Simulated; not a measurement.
**Single-point calculation of CoO**

System: CoO (R3m, 8 atoms in the cell).
Method: DFT PBE, scalar-relativistic, plane waves, PAW, PAW set soft_1, spin-polarised.

The structure derives from a Materials Project entry. Figures and captions count atoms from 1; the log counts them from 0 in places.

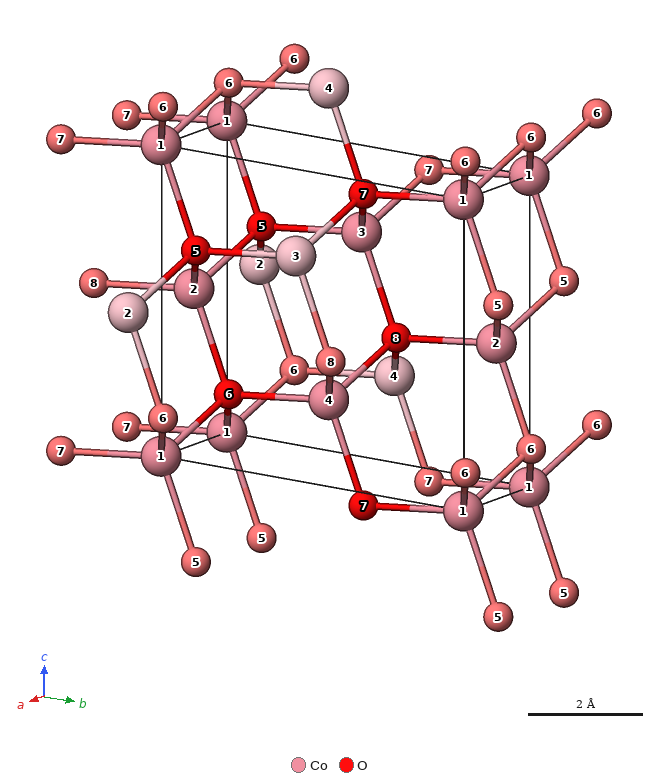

**Figure 1.** The input geometry (ball-and-stick view of the cell of the calculation, seen slightly off an axis; neighbours outside the cell are drawn fainter; atoms are numbered from 1 in the order of the input). An atom can appear more than once, as a periodic image.

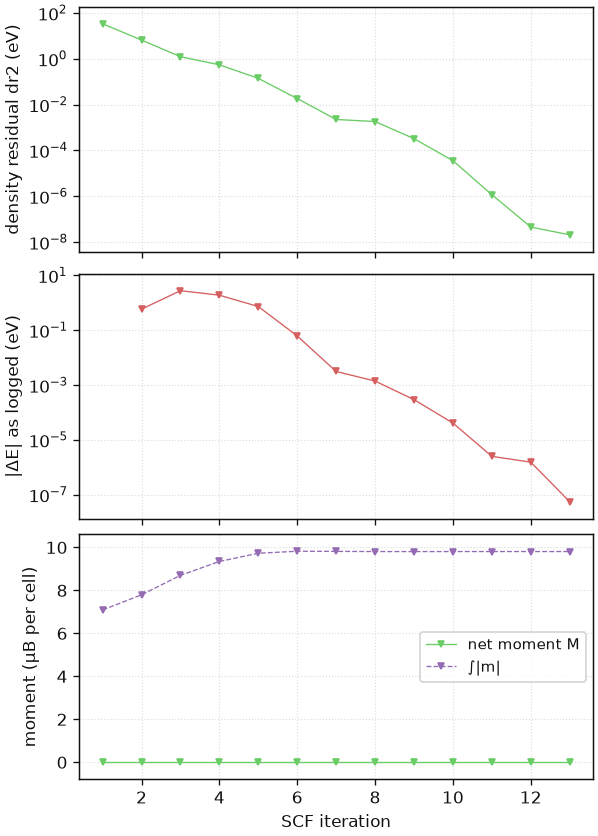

**Figure 2.** Convergence of the self-consistent field: density residual dr2, size of the energy change and magnetic moment against the SCF iteration. The residual falls at every step. The net moment stays at 0.0 μB per cell.

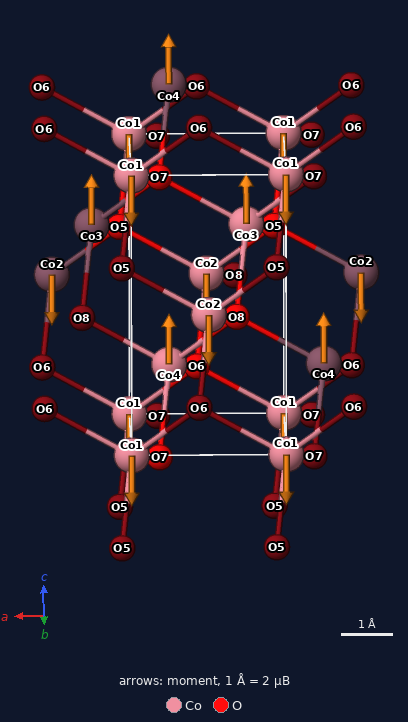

**Figure 3.** Magnetic moments of the sites as orange arrows (ball-and-stick view of the cell of the calculation, seen at an oblique angle; neighbours outside the cell are drawn fainter; atoms are numbered from 1 in the order of the input); small moments hardly show. The run is collinear, so the axis drawn is arbitrary. Site moments: Co1, Co2 (−2.04 μB); Co3, Co4 (2.04 μB); O5, O6 (−0.14 μB); O7, O8 (0.14 μB). They are counted near the atoms and needn't add up to the moment of the cell.

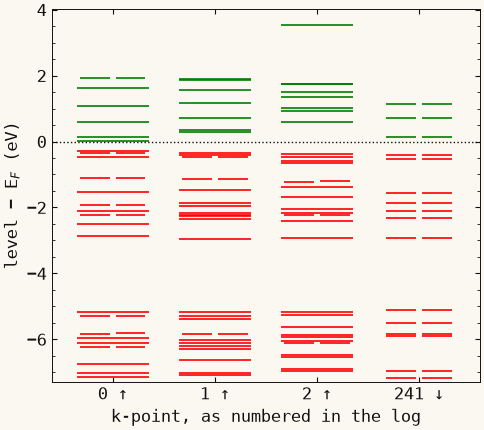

**Figure 4.** Kohn–Sham levels near the Fermi level (dotted) at the few k-points that the log prints; levels within 0.02 eV of each other stand side by side. Among these points the highest filled and lowest empty levels are 0.31 eV apart; the gap on the full mesh, 0.05 eV, has an edge at a point that isn't printed.

The input and output of the run follow.

The input
```yaml
crystal:
  lattice:
    - [3.2058702988, 0.0, 0.0]
    - [-1.6029351494, 0.92545504, 5.1010933621]
    - [0.0, -5.55273024, 0.0]
  atoms:
    - { symbol: Co, position: [0.9989703905, 0.9979407811, 0.9996567968], spin: -2.25 }
    - { symbol: Co, position: [0.4989703905, 0.9979407811, 0.4996567968], spin: -2.25 }
    - { symbol: Co, position: [0.248969989, 0.497939978, 0.749656663], spin: 2.25 }
    - { symbol: Co, position: [0.748969989, 0.497939978, 0.249656663], spin: 2.25 }
    - { symbol: O, position: [0.0635293897, 0.1270587795, 0.6878431299], spin: -0.15 }
    - { symbol: O, position: [0.5635293897, 0.1270587795, 0.1878431299], spin: -0.15 }
    - { symbol: O, position: [0.8135292558, 0.6270585115, 0.9378430853], spin: 0.15 }
    - { symbol: O, position: [0.3135292558, 0.6270585115, 0.4378430853], spin: 0.15 }
basis:
  ecutwfc: 520.0
kpoints:
  mp_grid: { grid: [12, 12, 6] }
hamiltonian:
  xc: pbe
  pseudopotentials: { kind: paw, paw: { folder: soft_1 } }
scf:
  occupations: { method: gaussian, width: 0.03 }
output:
  forces: true
  stress: true
  eigenvalues: true
  populations: true
magnetization:
  spin_polarized: true
```

Run as:
```bash
dft run input.yaml --threads 4 --pin off --max-ram 8192MiB --backend cpu --events-out ev --progress --plain --runs-dir out
```

The program's output
```
Engine: dft, aarch64-unknown-linux-gnu
Pseudopotentials: kind: paw
Pseudopotential: Co, paw, valence charge 17, recommended cutoff 420 eV (normal), [file]
Pseudopotential: O, paw, valence charge 6, recommended cutoff 420 eV (normal), [file]
Functional definition: PBE
  parameter kappa = 0.804
  parameter beta = 0.06672455060314922
  exchange = pbe_x(kappa = kappa, mu = beta*pi^2/3)
  correlation = pbe_c(beta = beta)
Crystal: 8 atoms, lattice volume = 90.806 Å³
Basis set: ecut = 520 eV, 2423 PW (Γ), exchange–correlation on 48×90×90 points (8 copies of the dense FFT grid, shifted against one another)
Bands: 61, of which v1, the nominal top of the filled ones, is band 46 counted from 1 (45 counted from 0)
Symmetry: 4 space group operations
Space group: R3m (ITA 160), of the structure as read, at distance tolerance 4.5e-5 Å
Magnetic group: BNS 160.68 (UNI 1298), of the structure as read, at distance tolerance 4.5e-5 Å
k-points: 242 of 864 (time reversal used)
Non-local potential: Co, projectors of the file, l = 0: 3, l = 1: 2, l = 2: 3, l = 3: 1
Non-local potential: O, projectors of the file, l = 0: 2, l = 1: 2, l = 2: 1
PAW form: soft (Blöchl's): semilocal exchange-correlation on the pseudo side does not see the compensation charge
PAW one-centre angular grid: Co, 590 points (default); XC on 64 Gauss nodes
PAW one-centre angular grid: O, 110 points (default); XC on 64 Gauss nodes
Initial density: superposition of atomic densities (chi_scale 0.1, normalization cell, long waves kept (reshape's long-wave potential 0.00 eV rms))
Starting moments: Σ|m| = 9.6 μB on 8 of 8 sites
Starting magnetic order: antiferromagnet; a translation exchanges its spin sublattices: spin-degenerate at every k-point
Initial wavefunctions: pseudopotential atomic-orbital guess
Functional: x = pbe(κ = 0.804, μ = 0.2195149727645171), c = pbe(β = 0.06672455060314922)
SCF iter   1: F=—  HF=-22764.075737 eV  |F-HF|=—  |Δ(HF+E_count)|=         —  Δρ=1.17e-1 (↑1.17e-1 ↓1.17e-1)  dr2=3.34e1  dr2_m=1.29e0  M=-0.000 μB ∫|m|=7.091 μB  β_m=0.30  ethr=3.10e-3  ⟨swp⟩=5.0  Hψ=98417  notcnv=0  defer=50
Mixer restart at iter 1: flushing history
preconditioner: auto → Kerker (q_TF=auto, 2.734 Å⁻¹)  [metal: Δε(μ)=0.004 eV  Ē_g=10.197 eV  σ=0.030 eV  W_gap=0.07  n_scr=32 (ndim 8)  ℏωp=30.2 eV  f_vac=0.000  D(μ)=12.23/eV (n_scr^D=190)]
spin=Collinear: Kerker preconditioning applied to the charge; magnetization (m = ρ↑ − ρ↓) channel mixes plain (no charge-response kernel on spin).
SCF iter   2: F=—  HF=-22764.665674 eV  |F-HF|=—  |Δ(HF+E_count)|=   5.90e-1  Δρ=4.70e-2 (↑4.70e-2 ↓4.70e-2)  dr2=6.52e0  dr2_m=2.20e-1  M=-0.000 μB ∫|m|=7.797 μB  β_m=0.39  ethr=3.10e-3  ⟨swp⟩=3.0  Hψ=60640  notcnv=0  defer=4132
SCF iter   3: F=—  HF=-22767.458798 eV  |F-HF|=—  |Δ(HF+E_count)|=    2.79e0  Δρ=2.45e-2 (↑2.45e-2 ↓2.45e-2)  dr2=1.23e0  dr2_m=2.02e-1  M=0.000 μB ∫|m|=8.701 μB  β_m=0.59  ethr=3.10e-3  ⟨swp⟩=2.2  Hψ=42800  notcnv=0  defer=4006
SCF iter   4: F=—  HF=-22769.365933 eV  |F-HF|=—  |Δ(HF+E_count)|=    1.91e0  Δρ=2.33e-2 (↑2.33e-2 ↓2.33e-2)  dr2=5.43e-1  dr2_m=3.06e-1  M=0.000 μB ∫|m|=9.348 μB  β_m=0.79  ethr=1.34e-3  ⟨swp⟩=2.9  Hψ=49037  notcnv=0  defer=3940
SCF iter   5: F=—  HF=-22770.102684 eV  |F-HF|=—  |Δ(HF+E_count)|=   7.37e-1  Δρ=9.98e-3 (↑9.92e-3 ↓9.98e-3)  dr2=1.39e-1  dr2_m=5.25e-2  M=-0.000 μB ∫|m|=9.731 μB  β_m=0.88  ethr=5.90e-4  ⟨swp⟩=3.0  Hψ=49237  notcnv=0  defer=3940
SCF iter   6: F=—  HF=-22770.164932 eV  |F-HF|=—  |Δ(HF+E_count)|=   6.22e-2  Δρ=2.78e-3 (↑2.72e-3 ↓2.78e-3)  dr2=1.83e-2  dr2_m=8.22e-4  M=0.000 μB ∫|m|=9.823 μB  β_m=0.94  ethr=1.51e-4  ⟨swp⟩=2.2  Hψ=52278  notcnv=0  defer=3972
SCF iter   7: F=—  HF=-22770.168086 eV  |F-HF|=—  |Δ(HF+E_count)|=   3.15e-3  Δρ=1.76e-3 (↑1.76e-3 ↓1.22e-3)  dr2=2.23e-3  dr2_m=1.21e-3  M=-0.000 μB ∫|m|=9.817 μB  β_m=0.97  ethr=1.99e-5  ⟨swp⟩=2.0  Hψ=39156  notcnv=0  defer=3972
SCF iter   8: F=—  HF=-22770.169493 eV  |F-HF|=—  |Δ(HF+E_count)|=   1.41e-3  Δρ=1.00e-3 (↑8.20e-4 ↓1.00e-3)  dr2=1.82e-3  dr2_m=1.57e-5  M=0.000 μB ∫|m|=9.810 μB  β_m=0.82  ethr=2.43e-6  ⟨swp⟩=2.0  Hψ=51688  notcnv=0  defer=3972
SCF iter   9: F=—  HF=-22770.169198 eV  |F-HF|=—  |Δ(HF+E_count)|=   2.96e-4  Δρ=4.74e-4 (↑3.19e-4 ↓4.74e-4)  dr2=3.26e-4  dr2_m=1.58e-5  M=-0.000 μB ∫|m|=9.808 μB  β_m=0.78  ethr=1.98e-6  ⟨swp⟩=2.4  Hψ=51972  notcnv=0  defer=3972
SCF iter  10: F=—  HF=-22770.169239 eV  |F-HF|=—  |Δ(HF+E_count)|=   4.14e-5  Δρ=1.69e-4 (↑8.46e-5 ↓1.69e-4)  dr2=3.56e-5  dr2_m=5.19e-6  M=-0.000 μB ∫|m|=9.810 μB  β_m=0.70  ethr=3.54e-7  ⟨swp⟩=2.1  Hψ=43471  notcnv=0  defer=3972
SCF iter  11: F=—  HF=-22770.169242 eV  |F-HF|=—  |Δ(HF+E_count)|=   2.52e-6  Δρ=2.89e-5 (↑2.14e-5 ↓2.89e-5)  dr2=1.17e-6  dr2_m=2.00e-7  M=-0.000 μB ∫|m|=9.810 μB  β_m=0.85  ethr=3.87e-8  ⟨swp⟩=2.0  Hψ=41725  notcnv=0  defer=3972
SCF iter  12: F=—  HF=-22770.169243 eV  |F-HF|=—  |Δ(HF+E_count)|=   1.55e-6  Δρ=4.67e-6 (↑3.96e-6 ↓4.67e-6)  dr2=4.54e-8  dr2_m=1.79e-9  M=0.000 μB ∫|m|=9.810 μB  β_m=0.92  ethr=1.27e-9  ⟨swp⟩=2.0  Hψ=43558  notcnv=0  defer=3972
SCF iter  13: F=-22770.169243 eV  HF=-22770.169243 eV  |F-HF|=1.26e-8  |Δ(HF+E_count)|=   5.58e-8  Δρ=3.72e-6 (↑1.95e-6 ↓3.72e-6)  dr2=2.07e-8  dr2_m=1.05e-9  M=-0.000 μB ∫|m|=9.810 μB  ethr=4.93e-11  ⟨swp⟩=8.1  Hψ=121545  notcnv=0
SCF 1 converged in 13 iterations: F = -22770.169243 eV  dr2 = 2.07e-8
  greatest PAW one-centre occupation: 1.003 electrons in one spin orbital (limit 2), on the Co atom at site 3 (counted from 0), in its partial waves of l = 1
WARN: an SCF from antiferromagnetic starting moments (-2.25, 2.25, -2.25, 2.25, -0.15, -0.15, 0.15, 0.15 Bohr magnetons, atom by atom) was not made, by what the run has read of turns of its moments that order reads lower: the deck asks for what bars it, or types moments that do (magnetization.spin_polarized, in the input reference, names some of the keys), or the run goes by scf.lower_state_search: light, the default, which as a rule tries one only behind a close that has lost an order of both signs, or on which an open d or half-filled 4f shell of a PAW file has lost a moment that was set nearer to Hund's than to what is left; or, under a Hubbard U, one that names an f shell that the input leaves bare beside given moments, or a larger moment for a shell of low spin that is given one. standard, with a start from the atoms, tries one behind each close (in a relaxation, ahead of its steps or at their end). To set out from that order, type those moments (crystal.atoms[].spin; where shells were raised to Hund's moment, beside crystal.symmetry.detect: false) under scf.lower_state_search: light. The bands of the close that named these starting moments, or of the one ahead of a search that led to it (under cold or Methfessel-Paxton smearing those of the Gaussian ahead of it) read a cost of -116.54 meV for the turn to them, carried on from a small turn (-116.54 by the pairs of d shells alone)
SCF converged after 13 iterations
Magnetization: -0.0000 μB (46.0000 up, 46.0000 down)
Absolute magnetization: 9.8079 μB (∫|ρ↑−ρ↓|, with the PAW one-centre terms)
Spin contamination: 4.9367 ħ² per cell (⟨S²⟩ above its minimum at these occupations)
Per-site moments (μB) at R_I (Å): [(-2.0441195900002143, 0.7804108469755715), (-2.0441195900002143, 0.7804108469755715), (2.044117768369941, 0.7804085931658677), (2.044117768369942, 0.7804085931658677), (-0.13997534770216344, 0.7804085931658677), (-0.1399753477021633, 0.7804085931658677), (0.13997302569317818, 0.7804108469755715), (0.13997302569317815, 0.7804108469755715)]
Free energy (F): -22770.169243 eV
Harris-Foulkes:  -22770.169243 eV  (|F-HF|=1.26e-8)
Internal energy: -22770.169214 eV  (E = F + TS)
E sigma→0 (E₀):  -22770.169229 eV
Entropy (-TS):   -0.000029 eV (-0.004 meV/atom)
Fermi energy:    11.489401 eV
--- Per-component energies (eV) ---
  E_band       = -1463.227867
  E_kinetic    = 1822.177516
  E_local      = -14737.137825  (includes V_loc(G=0)·N_el)
  E_nonlocal   = 1975.008609
  E_hartree    = 6358.509706
  E_xc         = -642.575782
  E_vxc        = -823.125463  (∫ρ·V_xc dr)
  E_paw        = -6954.137230  (= ΣΔE_a)
  E_vpaw       = -2417.181152  (= ΣTr[D̂ρ^β])
  E_aug_tail   = 0.000512  (compensation charges beyond the density's cutoff)
  E_ewald      = -10592.014719
  E_smearing   = -0.000029  (= −TS)
  E_closure    = -0.000000  (closes the sum)
  Σ components = -22770.169243   (vs F -22770.169243, Δ=0.00e0)
--- Forces (eV/Å), atoms counted from 1 ---
  atom   1  Co    -0.00000000     0.00004012     0.00007322
  atom   2  Co    -0.00000000     0.00004012     0.00007322
  atom   3  Co    -0.00000000     0.00003909     0.00014448
  atom   4  Co    -0.00000000     0.00003909     0.00014448
  atom   5  O      0.00000000    -0.00004362    -0.00010951
  atom   6  O      0.00000000    -0.00004362    -0.00010951
  atom   7  O     -0.00000000    -0.00004262    -0.00011908
  atom   8  O     -0.00000000    -0.00004262    -0.00011908
  max |Σ_I F_I| component: 2.18e-5 eV/Å
--- Stress (GPa, compression-positive) ---
       -0.001027       0.000000       0.000000
        0.000000      -0.001999      -0.000079
        0.000000      -0.000116      -0.000252
  P = ⅓ Tr σ = -0.0011 GPa (-0.011 kbar)
--- Band table (eV; the first three rows and the last of 484) ---
  k-point 0 ↑: bands = ["-85.2417", "-85.2408", "-82.5778", "-82.5766", "-48.6886", "-48.6869", "-48.4531", "-48.4418", "-48.4380", "-48.4380", "-46.0750", "-46.0732", "-45.8635", "-45.8503", "-45.8459", "-45.8459", "-8.7296", "-8.0931", "-7.9951", "-7.8409", "4.3515", "4.4767", "4.7353", "5.2687", "5.2688", "5.3641", "5.5242", "5.6585", "5.6756", "6.1904", "6.1904", "6.3222", "8.6240", "8.9826", "9.2734", "9.2735", "9.3711", "9.5623", "9.5776", "9.9542", "10.3749", "10.3749", "11.0186", "11.1474", "11.1474", "11.2006", "11.5103", "11.6281", "12.0699", "12.5765", "13.1166", "13.4231", "13.4231", "17.0637", "17.2048", "17.3650", "18.8609", "20.3949", "20.4992", "22.5298", "22.7144"]
  k-point 1 ↑: bands = ["-85.2417", "-85.2408", "-82.5777", "-82.5767", "-48.6885", "-48.6870", "-48.4521", "-48.4415", "-48.4390", "-48.4382", "-46.0749", "-46.0733", "-45.8624", "-45.8500", "-45.8471", "-45.8462", "-8.6926", "-8.1478", "-7.9809", "-7.8409", "4.4169", "4.4629", "4.8468", "5.1808", "5.2937", "5.3837", "5.4675", "5.6441", "5.6445", "6.0895", "6.2034", "6.3204", "8.5385", "9.1501", "9.2348", "9.2654", "9.3288", "9.5273", "9.6116", "10.0117", "10.3460", "10.3467", "11.0099", "11.0152", "11.0775", "11.1420", "11.7819", "11.8448", "12.1964", "12.6493", "13.0573", "13.3548", "13.3777", "16.1888", "17.3323", "18.1715", "18.8786", "20.1165", "20.9921", "21.9702", "23.3115"]
  k-point 2 ↑: bands = ["-85.2415", "-85.2410", "-82.5775", "-82.5769", "-48.6882", "-48.6873", "-48.4493", "-48.4418", "-48.4408", "-48.4389", "-46.0746", "-46.0737", "-45.8591", "-45.8503", "-45.8492", "-45.8470", "-8.5892", "-8.2800", "-7.9432", "-7.8571", "4.5228", "4.5959", "4.9657", "4.9977", "5.3629", "5.3698", "5.4325", "5.5637", "5.6042", "5.8482", "6.2372", "6.3078", "8.5699", "9.0724", "9.2474", "9.2651", "9.3080", "9.4359", "9.8142", "10.1148", "10.2685", "10.2790", "10.8405", "10.8973", "11.0275", "11.1174", "12.0743", "12.4139", "12.4940", "12.8316", "13.0011", "13.2238", "13.2471", "15.0190", "18.0160", "18.6508", "18.9406", "19.8537", "21.4680", "21.8568", "22.9959"]
  k-point 241 ↓: bands = ["-85.2408", "-85.2408", "-82.5766", "-82.5766", "-48.6870", "-48.6870", "-48.4531", "-48.4531", "-48.4418", "-48.4418", "-46.0731", "-46.0731", "-45.8635", "-45.8635", "-45.8502", "-45.8502", "-8.1108", "-8.1108", "-7.8186", "-7.8186", "4.3019", "4.3019", "4.5366", "4.5366", "5.5754", "5.5754", "5.6493", "5.6493", "5.9890", "5.9890", "6.3678", "6.3678", "8.5635", "8.5635", "9.1784", "9.1784", "9.3812", "9.3812", "9.6316", "9.6316", "9.9268", "9.9268", "10.9688", "10.9688", "11.0765", "11.0765", "11.6244", "11.6244", "12.2050", "12.2050", "12.6167", "12.6167", "16.9977", "16.9977", "17.3406", "17.3406", "18.8952", "18.8952", "21.6758", "21.6758", "22.1623"]
--- Löwdin populations: 8 sites ---
  site symbol       q [e]    m [muB]
     0     Co     15.9208    -2.2313
     1     Co     15.9208    -2.2313
     2     Co     15.9207     2.2313
     3     Co     15.9207     2.2313
     4      O      6.9269    -0.1913
     5      O      6.9269    -0.1913
     6      O      6.9269     0.1913
     7      O      6.9269     0.1913
  spilling = 0.006623 (of n_electrons = 92.000000)
```

File populations.tsv
```
# site	symbol	l	j	q_up	q_dn
# orbitals = lowdin
# n_electrons = 92.000000
# spilling = 0.006623
0	Co	0_3S	-	0.999579	0.999529
0	Co	0_4S	-	0.220384	0.231266
0	Co	1_3P	-	2.997713	2.998560
0	Co	2_3D	-	2.627070	4.846671
1	Co	0_3S	-	0.999579	0.999529
1	Co	0_4S	-	0.220384	0.231266
1	Co	1_3P	-	2.997713	2.998560
1	Co	2_3D	-	2.627070	4.846671
2	Co	0_3S	-	0.999529	0.999579
2	Co	0_4S	-	0.231265	0.220384
2	Co	1_3P	-	2.998560	2.997713
2	Co	2_3D	-	4.846662	2.627057
3	Co	0_3S	-	0.999529	0.999579
3	Co	0_4S	-	0.231265	0.220384
3	Co	1_3P	-	2.998560	2.997713
3	Co	2_3D	-	4.846662	2.627057
4	O	0_2S	-	0.901140	0.921112
4	O	1_2P	-	2.466641	2.638017
5	O	0_2S	-	0.901140	0.921112
5	O	1_2P	-	2.466641	2.638017
6	O	0_2S	-	0.921112	0.901140
6	O	1_2P	-	2.638016	2.466645
7	O	0_2S	-	0.921112	0.901140
7	O	1_2P	-	2.638016	2.466645
```

Summary

| quantity | value |
| --- | --- |
| outcome | converged |
| space group (tolerance 0.01 Å) | R3m (160) |
| electrons treated | 92 |
| free energy | −22770.1692 eV |
| Fermi energy | 11.489 eV |
| gap on the k-point mesh | 0.05 eV |
| net moment of the cell | 0.00 μB |
| integrated absolute moment | 9.81 μB |
| pressure | 0.00 GPa |
| largest force (length of the vector) | under 0.001 eV/Å |
| hardware | 4 threads of Arm Neoverse V2, 24 GiB of memory available, shared host |
| wall time | 2.5 min (CPU time 10 min) |
| peak memory | 2.5 GiB |

Remarks

The electronic state found may not be the lowest one. Warnings of the run: another magnetic order may lie lower. Semilocal DFT without U tends to delocalise the d electrons of such compounds and to underestimate the gap.
